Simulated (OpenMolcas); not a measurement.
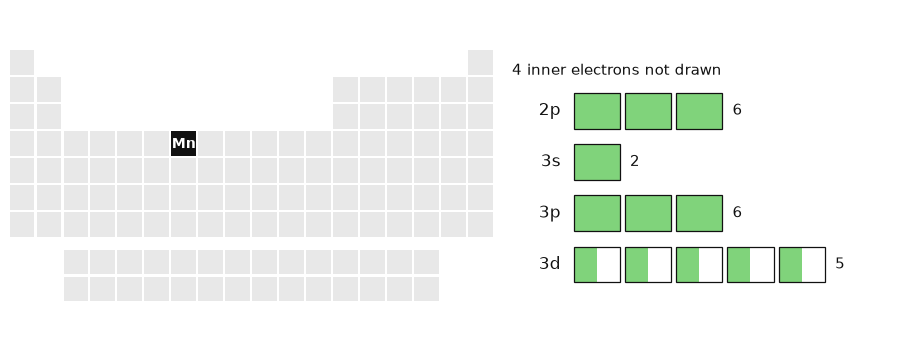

Left, the place of manganese in the periodic table; right, the outer shells of the leading configuration of the lowest level: a box for each of the 2l + 1 orbitals, shaded by the share of the shell that is filled, with the electron count at the right.

# Multiconfigurational calculation: Mn²⁺ (part 1 of 2)

- system: Mn²⁺, among 5 point charges of −2 e at 1.89 Å, trigonal bipyramid (D3h), axial distortion 1.03, whose field is part of the energies.
- method: state-averaged CASSCF, active space 5 electrons in the shell 3d, basis ANO-RCC-VDZP, DKH2 scalar Hamiltonian, spin-orbit coupling by RASSI with atomic mean-field integrals (OpenMolcas)

### Summary

- outcome: converged
- energy of the lowest spin-free term: −1162.16028 hartree
- energy of the lowest spin-orbit level: −1162.16033 hartree
- largest spread among components of a term: 0.0 cm⁻¹
- hardware: 1 thread of Arm Neoverse V1, 24 GiB of memory available, shared host
- wall time: 28 s

### Remarks

Without dynamic correlation the splittings between terms come out too large, often by 20 to 50 %. To bear in mind: point charges lack covalency, field too small at true ligand charges; small active space favours high spin, ground spin may be wrong.

### Input file
```
&GATEWAY
Coord
1

Mn 0.0 0.0 0.0
Basis=ANO-RCC-VDZP
Group=NoSym
NoMove
AngMom=0.0 0.0 0.0
AMFI
XField
5 Angstrom 0
1.890000 0.000000 0.000000 -2.000000
-0.945000 1.636788 0.000000 -2.000000
-0.945000 -1.636788 0.000000 -2.000000
0.000000 0.000000 1.946700 -2.000000
0.000000 0.000000 -1.946700 -2.000000
&SEWARD
&RASSCF
FileOrb=start.orb
Symmetry=1
Spin=6
nActEl=5 0 0
Inactive=9
Ras2=5
CIRoot=1 1 1
SDav=1
CIMx=300
Iter=120 100
PrWF=0.3
OrbListing=Nothing
MaxOrb=0
>>> COPY $Project.JobIph JOB001
&RASSCF
FileOrb=start.orb
Symmetry=1
Spin=4
nActEl=5 0 0
Inactive=9
Ras2=5
CIRoot=24 24 1
SDav=24
CIMx=300
Iter=120 100
PrWF=0.3
OrbListing=Nothing
MaxOrb=0
>>> COPY $Project.JobIph JOB002
&RASSCF
FileOrb=start.orb
Symmetry=1
Spin=2
nActEl=5 0 0
Inactive=9
Ras2=5
CIRoot=75 75 1
SDav=75
CIMx=300
Iter=120 100
PrWF=0.3
OrbListing=Nothing
MaxOrb=0
>>> COPY $Project.JobIph JOB003
&RASSI
NrOfJobIphs=3 1 24 75
1
1 2 3 4 5 6 7 8 9 10 11 12 13 14 15 16 17 18 19 20 21 22 23 24
1 2 3 4 5 6 7 8 9 10 11 12 13 14 15 16 17 18 19 20 21 22 23 24 25 26 27
28 29 30 31 32 33 34 35 36 37 38 39 40 41 42 43 44 45 46 47 48 49 50 51
52 53 54 55 56 57 58 59 60 61 62 63 64 65 66 67 68 69 70 71 72 73 74 75
IphNames
JOB001
JOB002
JOB003
EJob
SpinOrbit
DIPRint=1.0
SOCoupling=1000.0
Subsets=2
Property=9
'ANGMOM' 1 'ANGMOM' 2 'ANGMOM' 3 'MLTPL  1' 1 'MLTPL  1' 2 'MLTPL  1' 3
'AMFI' 1 'AMFI' 2 'AMFI' 3
SOProperty=3
'ANGMOM' 1 'ANGMOM' 2 'ANGMOM' 3
```

The file start.orb holds starting orbitals from an earlier step. A driver script formed the levels outside the program, from RASSI's spin-orbit matrix and the active-space energies, averaged over the components of each term or state.

Launched with:
```bash
OMP_NUM_THREADS=1 MOLCAS_MEM=1689 MOLCAS_PROJECT=a pymolcas a.inp > a.log  # once for each step of the input, in one work folder
```

### The program's output (extracts)
```
--- SEWARD ---
Basis set label: MN.ANO-RCC...5S4P2D1F.

      Electronic valence basis set:
      ------------------
      Associated Effective Charge  25.000000 au
      Associated Actual Charge     25.000000 au
      Nuclear Model: Point charge

      Shell  nPrim  nBasis  Cartesian Spherical Contaminant
         s      21       5        X
         p      15       4        X
         d      10       2                 X
         f       6       1                 X
                  Relativistic Douglas-Kroll-Hess integrals:
                    - DKH order of Hamiltonian: 2
                    - DKH order of Properties : 0
                  Atomic mean-field integrals
--- RASSCF ---
Wave function specifications:
      -----------------------------

      Number of closed shell electrons          18
      Number of electrons in active shells       5
      Max number of holes in RAS1 space          0
      Max nr of electrons in RAS3 space          0
      Number of inactive orbitals                9
      Number of active orbitals                  5
      Number of secondary orbitals              20
      Spin quantum number                      2.5
      State symmetry                             1
Orbital specifications:
      -----------------------

      Symmetry species                           1
                                                 a
      Frozen orbitals                            0
      Inactive orbitals                          9
      Active orbitals                            5
      RAS1 orbitals                              0
      RAS2 orbitals                              5
      RAS3 orbitals                              0
      Secondary orbitals                        20
      Deleted orbitals                           0
      Number of basis functions                 34
      Number of CSFs                             1
      Number of root(s) required                 1
      Iter CI   SX   CI       RASSCF       Energy    max ROT     max BLB   max BLB  Level Ln srch  Step   QN
          iter iter root      energy       change     param      element    value   shift minimum  type update
 Nr of preliminary CI iterations:   1
      Total energies have been shifted. Add                -1000.00 au
        1   1    9    1  -162.12331181    0.00E+00  -7.45E-02   12  25 1  1.34E-01*  0.47   0.00    SX    NO
        2   1    9    1  -162.15230042   -2.90E-02* -3.80E-02    7  20 1  7.89E-02*  0.55   0.00    SX    NO
        3   1    8    1  -162.15826032   -5.96E-03*  1.64E-02    9  22 1 -2.45E-02*  0.51   0.00    SX    NO
        4   1    8    1  -162.15969256   -1.43E-03* -1.12E-02    7  20 1  9.59E-03*  0.53   0.00    SX    NO
        5   1    8    1  -162.16008971   -3.97E-04*  1.08E-02    8  21 1 -5.76E-03*  0.52   1.31    QN   YES
        6   1    8    1  -162.16026104   -1.71E-04* -3.33E-03    8  21 1 -2.87E-03*  0.52   1.26    QN   YES
        7   1    7    1  -162.16027502   -1.40E-05*  1.71E-03   12  25 1 -5.52E-04*  0.52   1.21    QN   YES
        8   1    7    1  -162.16027743   -2.40E-06*  1.57E-03   12  25 1 -3.55E-04*  0.52   1.92    LS   YES
        9   1    7    1  -162.16027815   -7.19E-07*  9.70E-04    7  20 1  6.73E-04*  0.52   1.00    QN   YES
       10   1    7    1  -162.16027908   -9.28E-07*  1.11E-03    9  22 1  2.93E-04*  0.52   2.14    LS   YES
       11   1    7    1  -162.16027944   -3.69E-07* -4.98E-04   12  25 1  2.61E-04*  0.52   1.00    QN   YES
       12   1    6    1  -162.16027962   -1.74E-07* -4.35E-04   12  25 1  1.15E-04*  0.52   1.88    LS   YES
       13   1    5    1  -162.16027967   -4.84E-08*  2.22E-05    8  21 1 -3.74E-05   0.52   1.00    QN   YES
       14   1    5    1  -162.16027967   -2.22E-09  -2.21E-05    8  21 1 -1.02E-05   0.52   1.74    QN   YES
      Convergence after 14 iterations
       15   1    5    1  -162.16027967   -6.27E-10  -2.21E-05    7  20 1  3.43E-06   0.52   1.74    QN   YES
      Natural orbitals and occupation numbers for root  1
      sym 1:   1.000000   1.000000   1.000000   1.000000   1.000000
::    RASSCF root number  1 Total energy:  -1162.16027967
--- RASSCF ---
Wave function specifications:
      -----------------------------

      Number of closed shell electrons          18
      Number of electrons in active shells       5
      Max number of holes in RAS1 space          0
      Max nr of electrons in RAS3 space          0
      Number of inactive orbitals                9
      Number of active orbitals                  5
      Number of secondary orbitals              20
      Spin quantum number                      1.5
      State symmetry                             1
Orbital specifications:
      -----------------------

      Symmetry species                           1
                                                 a
      Frozen orbitals                            0
      Inactive orbitals                          9
      Active orbitals                            5
      RAS1 orbitals                              0
      RAS2 orbitals                              5
      RAS3 orbitals                              0
      Secondary orbitals                        20
      Deleted orbitals                           0
      Number of basis functions                 34
      Number of CSFs                            24
      Number of root(s) required                24
      Iter CI   SX   CI       RASSCF       Energy    max ROT     max BLB   max BLB  Level Ln srch  Step   QN
          iter iter root      energy       change     param      element    value   shift minimum  type update
 Nr of preliminary CI iterations:   1
      Total energies have been shifted. Add                -1000.00 au
        1   1    8    0  -161.97916574    0.00E+00  -1.63E-02   12  25 1 -2.45E-02*  0.50   0.00    SX    NO
        2   1    8    0  -161.98087946   -1.71E-03* -1.16E-02    8  21 1 -2.58E-02*  0.48   0.00    SX    NO
        3   1    8    0  -161.98128418   -4.05E-04*  1.40E-02   12  25 1 -3.99E-03*  0.48   0.00    SX    NO
        4   1    8    0  -161.98149956   -2.15E-04* -1.26E-02    8  21 1 -5.31E-03*  0.47   0.00    SX    NO
        5   1    7    0  -161.98167793   -1.78E-04* -1.10E-01*  12  16 1  3.78E-03*  0.47   2.50    QN   YES
        6   1    8    0  -161.98294093   -1.26E-03* -2.16E-01*   7  20 1  1.24E-02*  0.44   2.50    QN   YES
        7   1    8    0  -161.98374654   -8.06E-04*  3.78E-02   10  23 1  1.44E-02*  0.33   0.72    QN   YES
        8   1    8    0  -161.98459567   -8.49E-04* -5.88E-02   10  18 1  6.73E-03*  0.36   1.40    QN   YES
        9   1    8    0  -161.98521152   -6.16E-04* -4.28E-02   10  18 1  3.08E-03*  0.33   1.83    LS   YES
       10   1    7    0  -161.98536854   -1.57E-04* -1.60E-02   11  24 1 -2.66E-03*  0.31   1.10    QN   YES
       11   1    6    0  -161.98539297   -2.44E-05*  5.60E-04    9  22 1 -8.74E-04*  0.30   1.13    QN   YES
       12   1    6    0  -161.98539459   -1.62E-06*  3.92E-04    4  20 1 -1.29E-04*  0.30   1.16    QN   YES
       13   1    4    0  -161.98539465   -6.28E-08*  5.86E-05    9  22 1  3.61E-05   0.30   1.07    QN   YES
       14   1    4    0  -161.98539465   -1.25E-09   1.14E-05    9  22 1  1.67E-05   0.30   1.21    QN   YES
      Convergence after 14 iterations
       15   1    4    0  -161.98539465   -1.00E-10   1.14E-05    8  21 1  5.21E-06   0.30   1.21    QN   YES
      Natural orbitals and occupation numbers for root  1
      sym 1:   1.000000   1.000000   1.000000   1.000000   1.000000
      Natural orbitals and occupation numbers for root  2
      sym 1:   1.000000   1.000000   1.003150   1.000000   0.996850
      Natural orbitals and occupation numbers for root  3
      sym 1:   1.000140   1.000000   0.996783   1.000000   1.003077
::    RASSCF root number  1 Total energy:  -1162.06098142
::    RASSCF root number  2 Total energy:  -1162.02717057
::    RASSCF root number  3 Total energy:  -1162.02717057
::    RASSCF root number  4 Total energy:  -1162.02581856
::    RASSCF root number  5 Total energy:  -1162.02526328
::    RASSCF root number  6 Total energy:  -1162.01973178
::    RASSCF root number  7 Total energy:  -1162.01973178
::    RASSCF root number  8 Total energy:  -1162.01500781
::    RASSCF root number  9 Total energy:  -1162.01500781
::    RASSCF root number 10 Total energy:  -1162.00324085
::    RASSCF root number 11 Total energy:  -1161.99959236
::    RASSCF root number 12 Total energy:  -1161.99050125
::    RASSCF root number 13 Total energy:  -1161.99050125
::    RASSCF root number 14 Total energy:  -1161.98679690
::    RASSCF root number 15 Total energy:  -1161.98679690
::    RASSCF root number 16 Total energy:  -1161.97621934
::    RASSCF root number 17 Total energy:  -1161.97621934
::    RASSCF root number 18 Total energy:  -1161.94176138
::    RASSCF root number 19 Total energy:  -1161.94176137
::    RASSCF root number 20 Total energy:  -1161.92523738
::    RASSCF root number 21 Total energy:  -1161.92523738
::    RASSCF root number 22 Total energy:  -1161.92365477
::    RASSCF root number 23 Total energy:  -1161.92351460
::    RASSCF root number 24 Total energy:  -1161.92255299
--- RASSCF ---
Wave function specifications:
      -----------------------------

      Number of closed shell electrons          18
      Number of electrons in active shells       5
      Max number of holes in RAS1 space          0
      Max nr of electrons in RAS3 space          0
      Number of inactive orbitals                9
      Number of active orbitals                  5
      Number of secondary orbitals              20
      Spin quantum number                      0.5
      State symmetry                             1
Orbital specifications:
      -----------------------

      Symmetry species                           1
                                                 a
      Frozen orbitals                            0
      Inactive orbitals                          9
      Active orbitals                            5
      RAS1 orbitals                              0
      RAS2 orbitals                              5
      RAS3 orbitals                              0
      Secondary orbitals                        20
      Deleted orbitals                           0
      Number of basis functions                 34
      Number of CSFs                            75
      Number of root(s) required                75
      Iter CI   SX   CI       RASSCF       Energy    max ROT     max BLB   max BLB  Level Ln srch  Step   QN
          iter iter root      energy       change     param      element    value   shift minimum  type update
 Nr of preliminary CI iterations:   1
      Total energies have been shifted. Add                -1000.00 au
        1   1    7    0  -161.88206083    0.00E+00  -1.12E-02   13  26 1 -1.64E-02*  0.34   0.00    SX    NO
        2   1    7    0  -161.88289296   -8.32E-04*  1.12E-02    8  20 1 -1.33E-02*  0.33   0.00    SX    NO
        3   1    7    0  -161.88321786   -3.25E-04* -4.19E-03    9  22 1  8.50E-03*  0.35   0.00    SX    NO
        4   1    7    0  -161.88341019   -1.92E-04*  7.22E-03    8  20 1 -4.08E-03*  0.35   0.00    SX    NO
        5   1    7    0  -161.88353350   -1.23E-04* -1.13E-02    9  22 1  4.86E-03*  0.36   1.38    QN   YES
        6   1    7    0  -161.88369089   -1.57E-04* -1.45E-02    9  22 1  4.85E-03*  0.37   2.36    LS   YES
        7   1    7    0  -161.88376746   -7.66E-05* -7.36E-04    8  20 1  4.78E-03*  0.38   1.07    QN   YES
        8   1    6    0  -161.88378097   -1.35E-05* -1.76E-04    7  21 1  7.33E-04*  0.38   1.16    QN   YES
        9   1    5    0  -161.88378137   -3.95E-07* -8.65E-05   12  15 1  5.42E-05   0.38   1.13    QN   YES
       10   1    5    0  -161.88378141   -4.19E-08*  8.65E-05    9  22 1 -5.90E-05   0.38   1.78    QN   YES
       11   1    4    0  -161.88378143   -1.62E-08* -1.09E-05    9  22 1 -2.53E-05   0.38   1.10    QN   YES
       12   1    4    0  -161.88378143   -6.67E-10  -4.28E-06    9  19 1  5.23E-06   0.38   1.32    QN   YES
      Convergence after 12 iterations
       13   1    4    0  -161.88378143   -7.91E-11  -4.28E-06   10  18 1 -8.87E-07   0.38   1.32    QN   YES
      Natural orbitals and occupation numbers for root  1
      sym 1:   1.018879   0.962031   0.998036   1.002396   1.018658
      Natural orbitals and occupation numbers for root  2
      sym 1:   1.018970   0.962032   1.002396   0.998036   1.018567
      Natural orbitals and occupation numbers for root  3
      sym 1:   0.687391   1.285326   0.870979   1.285326   0.870979
::    RASSCF root number  1 Total energy:  -1161.97557623
::    RASSCF root number  2 Total energy:  -1161.97557623
::    RASSCF root number  3 Total energy:  -1161.97259571
::    RASSCF root number  4 Total energy:  -1161.97178601
::    RASSCF root number  5 Total energy:  -1161.96658540
::    RASSCF root number  6 Total energy:  -1161.96658540
::    RASSCF root number  7 Total energy:  -1161.96635545
::    RASSCF root number  8 Total energy:  -1161.96634687
::    RASSCF root number  9 Total energy:  -1161.96455752
::    RASSCF root number 10 Total energy:  -1161.96455752
::    RASSCF root number 11 Total energy:  -1161.96375698
::    RASSCF root number 12 Total energy:  -1161.96375698
::    RASSCF root number 13 Total energy:  -1161.96336424
::    RASSCF root number 14 Total energy:  -1161.94901923
::    RASSCF root number 15 Total energy:  -1161.94901923
::    RASSCF root number 16 Total energy:  -1161.94695567
::    RASSCF root number 17 Total energy:  -1161.94695567
::    RASSCF root number 18 Total energy:  -1161.94606615
::    RASSCF root number 19 Total energy:  -1161.93723554
::    RASSCF root number 20 Total energy:  -1161.93658578
::    RASSCF root number 21 Total energy:  -1161.93608992
::    RASSCF root number 22 Total energy:  -1161.92995371
::    RASSCF root number 23 Total energy:  -1161.92995370
::    RASSCF root number 24 Total energy:  -1161.92768830
::    RASSCF root number 25 Total energy:  -1161.92768830
::    RASSCF root number 26 Total energy:  -1161.92755202
::    RASSCF root number 27 Total energy:  -1161.92646373
::    RASSCF root number 28 Total energy:  -1161.92646373
::    RASSCF root number 29 Total energy:  -1161.92353346
::    RASSCF root number 30 Total energy:  -1161.92201695
```

(Continued in part 2.)
